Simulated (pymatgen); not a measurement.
# One pattern, four candidates

The powder pattern below belongs to one of these crystals of the rock salt type: MnO (a = 4.45 Å), BaO (a = 5.54 Å), MgO (a = 4.21 Å) or PbSe (a = 6.12 Å). It was simulated for Co Kα₁ radiation (1.7890 Å). Which one?

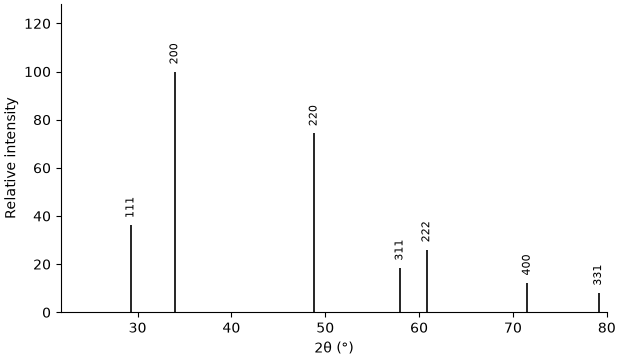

**Answer.** (220) stands at 2θ = 48.83°, so d = 1.7890 / (2 sin 24.410°) = 2.164 Å and a = d√8 = 6.12 Å. That is PbSe.

Cost of the run (pymatgen, X-ray powder pattern, PbSe): 3.1 s of wall time on 1 thread of Arm Neoverse N1, shared host.
